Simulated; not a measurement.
**CH₃Cl₃STi: molecular dynamics (part 1 of 2)**

CH₃Cl₃STi, SMILES C[S][Ti]([Cl])([Cl])[Cl], computed with RKS PBE/def2-SVP.

The geometry comes from this level: PBE0-D4/def2-TZVP. Figures and captions count atoms from 1; the log counts them from 0 in places.

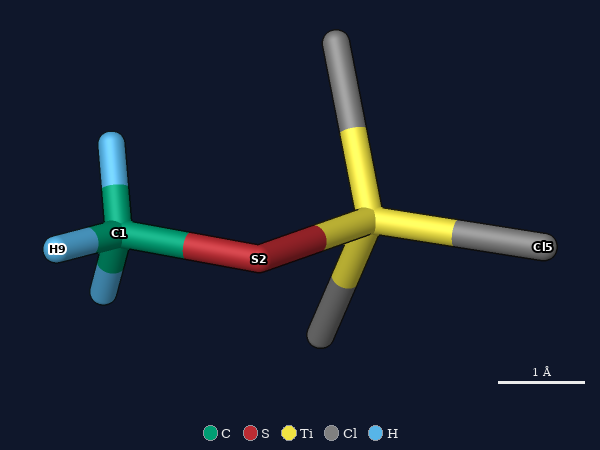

The structure as given in the input (stick view, seen at a tilt; atoms are numbered from 1 in the order of the input). Sticks mark near contacts. Bond lengths as drawn: Cl–Ti 2.17 to 2.18 Å, C–H 1.09 Å, C–S 1.82 Å and S–Ti 2.23 Å.

### Input
```yaml
crystal:
  periodic: [false, false, false]
  atoms:
    - {symbol: C, position_ang: [0.082486, -1.403722, 0.789636]}
    - {symbol: S, position_ang: [1.293175, -0.472131, -0.199849]}
    - {symbol: Ti, position_ang: [0.055703, 1.294096, -0.778849]}
    - {symbol: Cl, position_ang: [-1.683620, 0.549381, -1.865352]}
    - {symbol: Cl, position_ang: [1.370260, 2.524265, -1.985847]}
    - {symbol: Cl, position_ang: [-0.603776, 2.266391, 1.059732]}
    - {symbol: H, position_ang: [-0.244045, -0.815920, 1.646453]}
    - {symbol: H, position_ang: [-0.772959, -1.686737, 0.177792]}
    - {symbol: H, position_ang: [0.591278, -2.301822, 1.139282]}
basis:
  gaussian: {orbitals: def2-SVP}
hamiltonian: {xc: {name: PBE}}
md: {timestep: 1 fs, n_steps: 30, ensemble: nvt_nose_hoover, temperature: 1000, initial_velocities: maxwell_boltzmann, seed: 877}
```

Run as:
```bash
dft run in.yaml --threads 8 --pin off --events-out ev --progress --plain --max-ram 18278MiB
```

### The program's output
```
Functional definition: PBE
  name "PBE"
  cite "Perdew, Burke & Ernzerhof, Phys. Rev. Lett. 77, 3865 (1996) doi:10.1103/PhysRevLett.77.3865"
  parent pbe
  parameter kappa = 0.804
  parameter beta = 0.06672455060314922
  exchange = pbe_x(kappa = kappa, mu = beta*pi^2/3)
  correlation = pbe_c(beta = beta)
1502 factors; their error is unknown
mean field evaluation 1: about -72559.8410 eV, gradient 4.7e1 eV
mean field evaluation 2: about -72545.7022 eV, gradient 8.0e1 eV
mean field evaluation 4: about -72562.5679 eV, gradient 3.6e1 eV
mean field evaluation 8: about -72565.2999 eV, gradient 3.8e-1 eV
mean field evaluation 16: about -72565.2244 eV, gradient 2.2e-3 eV
mean field -72565.22444859 eV, -2666.7228120100 hartree, gradient 2.4e-6 eV, S^2 0.000000; 0 other end points of the search recorded, 0 dependent functions left out
the calculation of the forces begins
reference -72565.22454439 eV, -2666.7228155304 hartree; 49, 49 occupied and 83, 83 virtual orbitals, 1502 factors
md step     0: t =     0.00 fs  T =  1000.0 K  F+E_penalty+E_count = -72565.22444859 eV  E_kin = 0.904820 eV  conserved = -72564.31962860 eV  (33 SCF iters)
these checks for a lower state are left out or cut short: starts, cluster_reference, orbital_swaps, neighbouring_geometries, increment
1502 factors; their error is unknown
mean field -72565.09653017 eV, -2666.7181110948 hartree, gradient 1.0e-5 eV, S^2 0.000000; 0 other end points of the search recorded, 0 dependent functions left out
the calculation of the forces begins
reference -72565.09662563 eV, -2666.7181146028 hartree; 49, 49 occupied and 83, 83 virtual orbitals, 1502 factors
md step     1: t =     1.00 fs  T =   872.0 K  F+E_penalty+E_count = -72565.09653017 eV  E_kin = 0.789032 eV  conserved = -72564.30750069 eV  (32 SCF iters)
[... from here on the SCF iterations and repeated set-up lines of each step are left out, up to the last step ...]
md step     2: t =     2.00 fs  T =   663.4 K  F+E_penalty+E_count = -72564.88607368 eV  E_kin = 0.600243 eV  conserved = -72564.28585317 eV  (34 SCF iters)
md step     3: t =     3.00 fs  T =   644.3 K  F+E_penalty+E_count = -72564.87913086 eV  E_kin = 0.582997 eV  conserved = -72564.29621133 eV  (33 SCF iters)
md step     4: t =     4.00 fs  T =   719.6 K  F+E_penalty+E_count = -72564.95742957 eV  E_kin = 0.651084 eV  conserved = -72564.30652447 eV  (33 SCF iters)
md step     5: t =     5.00 fs  T =   717.8 K  F+E_penalty+E_count = -72564.95276612 eV  E_kin = 0.649486 eV  conserved = -72564.30360231 eV  (34 SCF iters)
md step     6: t =     6.00 fs  T =   637.5 K  F+E_penalty+E_count = -72564.87740351 eV  E_kin = 0.576846 eV  conserved = -72564.30104995 eV  (35 SCF iters)
md step     7: t =     7.00 fs  T =   523.5 K  F+E_penalty+E_count = -72564.77141137 eV  E_kin = 0.473708 eV  conserved = -72564.29837973 eV  (34 SCF iters)
md step     8: t =     8.00 fs  T =   445.0 K  F+E_penalty+E_count = -72564.69239353 eV  E_kin = 0.402656 eV  conserved = -72564.29060850 eV  (34 SCF iters)
md step     9: t =     9.00 fs  T =   514.8 K  F+E_penalty+E_count = -72564.75494014 eV  E_kin = 0.465799 eV  conserved = -72564.29025407 eV  (34 SCF iters)
md step    10: t =    10.00 fs  T =   712.7 K  F+E_penalty+E_count = -72564.95107141 eV  E_kin = 0.644890 eV  conserved = -72564.30765665 eV  (34 SCF iters)
md step    11: t =    11.00 fs  T =   795.6 K  F+E_penalty+E_count = -72565.03740427 eV  E_kin = 0.719869 eV  conserved = -72564.31949545 eV  (34 SCF iters)
md step    12: t =    12.00 fs  T =   630.4 K  F+E_penalty+E_count = -72564.86931291 eV  E_kin = 0.570428 eV  conserved = -72564.30133287 eV  (32 SCF iters)
md step    13: t =    13.00 fs  T =   479.0 K  F+E_penalty+E_count = -72564.71400403 eV  E_kin = 0.433442 eV  conserved = -72564.28342655 eV  (32 SCF iters)
md step    14: t =    14.00 fs  T =   560.1 K  F+E_penalty+E_count = -72564.80488510 eV  E_kin = 0.506761 eV  conserved = -72564.30142722 eV  (34 SCF iters)
md step    15: t =    15.00 fs  T =   677.2 K  F+E_penalty+E_count = -72564.91740906 eV  E_kin = 0.612745 eV  conserved = -72564.30853977 eV  (34 SCF iters)
md step    16: t =    16.00 fs  T =   675.5 K  F+E_penalty+E_count = -72564.90979769 eV  E_kin = 0.611203 eV  conserved = -72564.30313725 eV  (34 SCF iters)
md step    17: t =    17.00 fs  T =   593.7 K  F+E_penalty+E_count = -72564.83208434 eV  E_kin = 0.537222 eV  conserved = -72564.30006969 eV  (33 SCF iters)
md step    18: t =    18.00 fs  T =   490.3 K  F+E_penalty+E_count = -72564.73478814 eV  E_kin = 0.443655 eV  conserved = -72564.29694831 eV  (35 SCF iters)
md step    19: t =    19.00 fs  T =   437.7 K  F+E_penalty+E_count = -72564.67934863 eV  E_kin = 0.396007 eV  conserved = -72564.28972117 eV  (33 SCF iters)
md step    20: t =    20.00 fs  T =   535.4 K  F+E_penalty+E_count = -72564.76831153 eV  E_kin = 0.484453 eV  conserved = -72564.29087973 eV  (34 SCF iters)
md step    21: t =    21.00 fs  T =   743.9 K  F+E_penalty+E_count = -72564.97318888 eV  E_kin = 0.673108 eV  conserved = -72564.30800128 eV  (35 SCF iters)
md step    22: t =    22.00 fs  T =   818.3 K  F+E_penalty+E_count = -72565.05257796 eV  E_kin = 0.740414 eV  conserved = -72564.32121980 eV  (34 SCF iters)
md step    23: t =    23.00 fs  T =   614.2 K  F+E_penalty+E_count = -72564.84942461 eV  E_kin = 0.555696 eV  conserved = -72564.30385545 eV  (35 SCF iters)
md step    24: t =    24.00 fs  T =   415.2 K  F+E_penalty+E_count = -72564.64383888 eV  E_kin = 0.375684 eV  conserved = -72564.27908790 eV  (35 SCF iters)
md step    25: t =    25.00 fs  T =   515.0 K  F+E_penalty+E_count = -72564.75511501 eV  E_kin = 0.465962 eV  conserved = -72564.30086487 eV  (34 SCF iters)
md step    26: t =    26.00 fs  T =   678.2 K  F+E_penalty+E_count = -72564.91354677 eV  E_kin = 0.613639 eV  conserved = -72564.31267230 eV  (34 SCF iters)
md step    27: t =    27.00 fs  T =   673.0 K  F+E_penalty+E_count = -72564.90106506 eV  E_kin = 0.608964 eV  conserved = -72564.30610183 eV  (34 SCF iters)
md step    28: t =    28.00 fs  T =   542.6 K  F+E_penalty+E_count = -72564.77563866 eV  E_kin = 0.490951 eV  conserved = -72564.29984031 eV  (35 SCF iters)
md step    29: t =    29.00 fs  T =   397.9 K  F+E_penalty+E_count = -72564.63692811 eV  E_kin = 0.359996 eV  conserved = -72564.29301662 eV  (35 SCF iters)
these checks for a lower state are left out or cut short: starts, cluster_reference, orbital_swaps, neighbouring_geometries, increment
1502 factors; their error is unknown
mean field -72564.59884073 eV, -2666.6998213451 hartree, gradient 1.9e-5 eV, S^2 0.000000; 0 other end points of the search recorded, 0 dependent functions left out
the calculation of the forces begins
reference -72564.59893670 eV, -2666.6998248719 hartree; 49, 49 occupied and 83, 83 virtual orbitals, 1502 factors
1502 factors; their error is unknown
mean field evaluation 256: about -72564.6738 eV, gradient 1.1e-1 eV
mean field -72564.59884073 eV, -2666.6998213451 hartree, gradient 1.9e-5 eV, S^2 0.000000; 1 other end points of the search recorded, 0 dependent functions left out
the calculation of the forces begins
reference -72564.59893670 eV, -2666.6998248719 hartree; 49, 49 occupied and 83, 83 virtual orbitals, 1502 factors
md step    30: t =    30.00 fs  T =   363.7 K  F+E_penalty+E_count = -72564.59884073 eV  E_kin = 0.329073 eV  conserved = -72564.28664959 eV  (35 SCF iters)
```

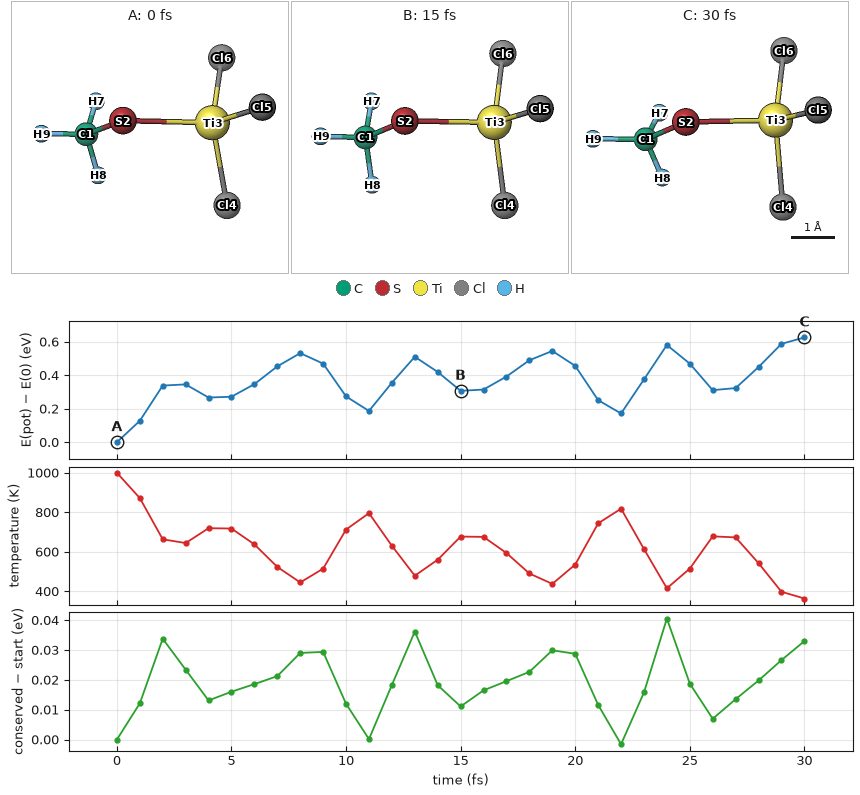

Frames of the molecular dynamics (ball-and-stick, seen at a tilt) above the curves, on which the letters mark them. The trajectory kept here has 31 frames over 30 fs. The temperature starts at 1000 K, ranges from 364 to 1000 K and averages 573 K over the second half. The potential energy ends 0.626 eV above its first value. The conserved quantity stays within 0.042 eV. After an unweighted best fit of the last frame on the first, the root-mean-square displacement is 0.16 Å.

```
Total energy: -72564.59893670 eV, -2666.6998248719 hartree
Atom 0 at     0.103443    -1.492785     0.645374 Å, force     2.498207    -1.845814     1.814287 eV/Å
Atom 1 at     1.279138    -0.437278    -0.281859 Å, force     0.184631     0.139981     0.256635 eV/Å
Atom 2 at    -0.011398     1.380966    -0.728919 Å, force     0.431810    -0.121677     0.305002 eV/Å
Atom 3 at    -1.612470     0.442259    -1.901509 Å, force    -0.169009     0.162634     0.131645 eV/Å
Atom 4 at     1.421283     2.406237    -2.030385 Å, force    -0.220647     0.060881     0.193579 eV/Å
Atom 5 at    -0.627949     2.381198     1.209137 Å, force     0.158697    -0.402725    -0.747256 eV/Å
Atom 6 at    -0.399392    -0.905228     1.400858 Å, force     0.139226     0.401579     1.279196 eV/Å
Atom 7 at    -0.692629    -1.638007    -0.009057 Å, force    -1.790273    -1.264248    -1.901509 eV/Å
Atom 8 at     0.602945    -2.553117     1.111559 Å, force    -1.232642     2.869389    -1.331579 eV/Å
Dipole moment:    -0.085698    -0.315549     0.140295 e Å
```

### Trajectory as extended XYZ (Å, eV, eV/Å), 31 frames, from step=0 to step=30
```
9
Properties=species:S:1:pos:R:3:forces:R:3 step=0 time_fs=0.0 energy=-72565.22445 temperature=1000.0
C     0.0825   -1.4037    0.7896    0.1785   0.0750  -0.1092
S     1.2932   -0.4721   -0.1998    0.4052   0.0005  -0.1490
Ti    0.0557    1.2941   -0.7788   -0.0250   0.1541  -0.0811
Cl   -1.6836    0.5494   -1.8654   -0.1676  -0.0883  -0.0999
Cl    1.3703    2.5243   -1.9858    0.1134   0.1025  -0.1020
Cl   -0.6038    2.2664    1.0597   -0.0614   0.0810   0.1887
H    -0.2440   -0.8159    1.6465   -0.1999   0.3254   0.4773
H    -0.7730   -1.6867    0.1778   -0.4914  -0.1538  -0.3299
H     0.5913   -2.3018    1.1393    0.2481  -0.4964   0.2051
9
Properties=species:S:1:pos:R:3:forces:R:3 step=1 time_fs=1.0 energy=-72565.09653 temperature=872.0
C     0.0825   -1.4125    0.7883   -2.5834   2.3439  -1.1117
S     1.2956   -0.4700   -0.2040    0.1728   0.0105  -0.0889
Ti    0.0523    1.2962   -0.7792    0.0268   0.1805   0.0395
Cl   -1.6792    0.5465   -1.8654   -0.2211  -0.1042  -0.1304
Cl    1.3719    2.5199   -1.9871    0.1066   0.1057  -0.1017
Cl   -0.6050    2.2711    1.0663   -0.0373   0.0399   0.1067
H    -0.2767   -0.8233    1.6660    0.1976  -0.0952  -0.2019
H    -0.8350   -1.7091    0.1749    0.9094   0.2137   0.4368
H     0.5995   -2.2430    1.1025    1.4286  -2.6949   1.0515
9
Properties=species:S:1:pos:R:3:forces:R:3 step=2 time_fs=2.0 energy=-72564.88607 temperature=663.4
C     0.0804   -1.4194    0.7861   -4.3455   3.6502  -1.4761
S     1.2981   -0.4679   -0.2081   -0.0444   0.0321  -0.0399
Ti    0.0489    1.2984   -0.7796    0.0798   0.2060   0.1569
Cl   -1.6749    0.5435   -1.8656   -0.2743  -0.1201  -0.1608
Cl    1.3735    2.5156   -1.9884    0.0992   0.1088  -0.1010
Cl   -0.6062    2.2757    1.0729   -0.0142   0.0002   0.0269
H    -0.3074   -0.8316    1.6837    0.5471  -0.4057  -0.7147
H    -0.8883   -1.7295    0.1761    1.8105   0.4115   0.8157
H     0.6215   -2.2099    1.0759    2.1417  -3.8829   1.4928
9
Properties=species:S:1:pos:R:3:forces:R:3 step=3 time_fs=3.0 energy=-72564.87913 temperature=644.3
C     0.0748   -1.4234    0.7827   -4.0591   2.6833  -0.9810
S     1.3006   -0.4658   -0.2123   -0.2444   0.0591   0.0003
Ti    0.0456    1.3006   -0.7800    0.1347   0.2295   0.2701
Cl   -1.6706    0.5405   -1.8657   -0.3279  -0.1356  -0.1918
Cl    1.3752    2.5113   -1.9897    0.0918   0.1120  -0.1003
Cl   -0.6073    2.2804    1.0796    0.0074  -0.0373  -0.0493
H    -0.3329   -0.8438    1.6945    0.7845  -0.5313  -0.9611
H    -0.9243   -1.7458    0.1852    2.2380   0.4814   0.8788
H     0.6639   -2.2140    1.0635    1.3748  -2.8610   1.1343
9
Properties=species:S:1:pos:R:3:forces:R:3 step=4 time_fs=4.0 energy=-72564.95743 temperature=719.6
C     0.0660   -1.4252    0.7786   -2.4317   0.6732  -0.2123
S     1.3030   -0.4637   -0.2164   -0.4317   0.0706   0.0456
Ti    0.0423    1.3029   -0.7803    0.1910   0.2498   0.3789
Cl   -1.6665    0.5375   -1.8660   -0.3816  -0.1503  -0.2232
Cl    1.3769    2.5070   -1.9910    0.0847   0.1152  -0.0996
Cl   -0.6085    2.2851    1.0862    0.0272  -0.0727  -0.1218
H    -0.3509   -0.8611    1.6961    0.8925  -0.4737  -0.9346
H    -0.9389   -1.7576    0.2026    2.2698   0.4521   0.7078
H     0.7195   -2.2455    1.0620   -0.2201  -0.8641   0.4592
9
Properties=species:S:1:pos:R:3:forces:R:3 step=5 time_fs=5.0 energy=-72564.95277 temperature=717.8
C     0.0552   -1.4265    0.7742   -0.5810  -0.8761   0.3172
S     1.3053   -0.4615   -0.2205   -0.6077   0.0540   0.1038
Ti    0.0390    1.3052   -0.7805    0.2473   0.2660   0.4832
Cl   -1.6624    0.5344   -1.8662   -0.4342  -0.1637  -0.2536
Cl    1.3786    2.5027   -1.9923    0.0775   0.1180  -0.0985
Cl   -0.6097    2.2897    1.0928    0.0452  -0.1064  -0.1913
H    -0.3603   -0.8829    1.6887    0.8718  -0.2574  -0.6496
H    -0.9318   -1.7651    0.2269    1.9038   0.3076   0.3240
H     0.7730   -2.2853    1.0648   -1.5227   0.6580  -0.0351
9
Properties=species:S:1:pos:R:3:forces:R:3 step=6 time_fs=6.0 energy=-72564.87740 temperature=637.5
C     0.0440   -1.4285    0.7701    1.2765  -1.6615   0.6111
S     1.3074   -0.4594   -0.2246   -0.7675   0.0152   0.1693
Ti    0.0357    1.3075   -0.7806    0.3020   0.2778   0.5824
Cl   -1.6585    0.5313   -1.8666   -0.4841  -0.1754  -0.2823
Cl    1.3803    2.4985   -1.9937    0.0700   0.1203  -0.0967
Cl   -0.6109    2.2943    1.0993    0.0618  -0.1385  -0.2580
H    -0.3614   -0.9072    1.6752    0.7291   0.0861  -0.1389
H    -0.9064   -1.7696    0.2542    1.0608   0.0042  -0.2956
H     0.8119   -2.3187    1.0673   -2.2485   1.4717  -0.2913
9
Properties=species:S:1:pos:R:3:forces:R:3 step=7 time_fs=7.0 energy=-72564.77141 temperature=523.5
C     0.0337   -1.4318    0.7665    3.2307  -1.8371   0.8485
S     1.3092   -0.4572   -0.2287   -0.9036  -0.0337   0.2324
Ti    0.0325    1.3099   -0.7806    0.3534   0.2855   0.6756
Cl   -1.6547    0.5282   -1.8670   -0.5298  -0.1850  -0.3085
Cl    1.3821    2.4944   -1.9951    0.0619   0.1223  -0.0942
Cl   -0.6121    2.2989    1.1058    0.0774  -0.1688  -0.3222
H    -0.3556   -0.9307    1.6603    0.4957   0.4896   0.4908
H    -0.8709   -1.7741    0.2787   -0.2579  -0.4711  -1.1273
H     0.8293   -2.3381    1.0671   -2.5279   1.7984  -0.3949
9
Properties=species:S:1:pos:R:3:forces:R:3 step=8 time_fs=8.0 energy=-72564.69239 temperature=445.0
C     0.0261   -1.4366    0.7636    4.8782  -1.6018   1.0692
S     1.3108   -0.4550   -0.2327   -1.0066  -0.0828   0.2857
Ti    0.0294    1.3124   -0.7805    0.4006   0.2904   0.7616
Cl   -1.6510    0.5249   -1.8675   -0.5699  -0.1927  -0.3318
Cl    1.3838    2.4902   -1.9966    0.0531   0.1240  -0.0909
Cl   -0.6132    2.3034    1.1121    0.0922  -0.1972  -0.3834
H    -0.3449   -0.9495    1.6501    0.2462   0.8244   1.0087
H    -0.8378   -1.7831    0.2925   -1.6226  -0.9591  -1.9186
H     0.8226   -2.3403    1.0631   -2.4713   1.7949  -0.4004
9
Properties=species:S:1:pos:R:3:forces:R:3 step=9 time_fs=9.0 energy=-72564.75494 temperature=514.8
C     0.0224   -1.4426    0.7616    5.1893  -1.1942   1.0270
S     1.3121   -0.4529   -0.2366   -1.0689  -0.1280   0.3281
Ti    0.0264    1.3149   -0.7802    0.4436   0.2937   0.8393
Cl   -1.6475    0.5217   -1.8681   -0.6040  -0.1986  -0.3519
Cl    1.3856    2.4861   -1.9980    0.0436   0.1254  -0.0869
Cl   -0.6143    2.3079    1.1184    0.1064  -0.2236  -0.4411
H    -0.3320   -0.9604    1.6495    0.0702   0.9443   1.1398
H    -0.8203   -1.8013    0.2879   -2.1236  -1.0667  -2.1521
H     0.7921   -2.3253    1.0552   -2.0564   1.4478  -0.3021
```

Timing: a run of the calculation behind this (9 atoms in its input) took 31 s of wall time on 8 threads of Arm Neoverse V2. The host was shared with other jobs. The program was a development build.
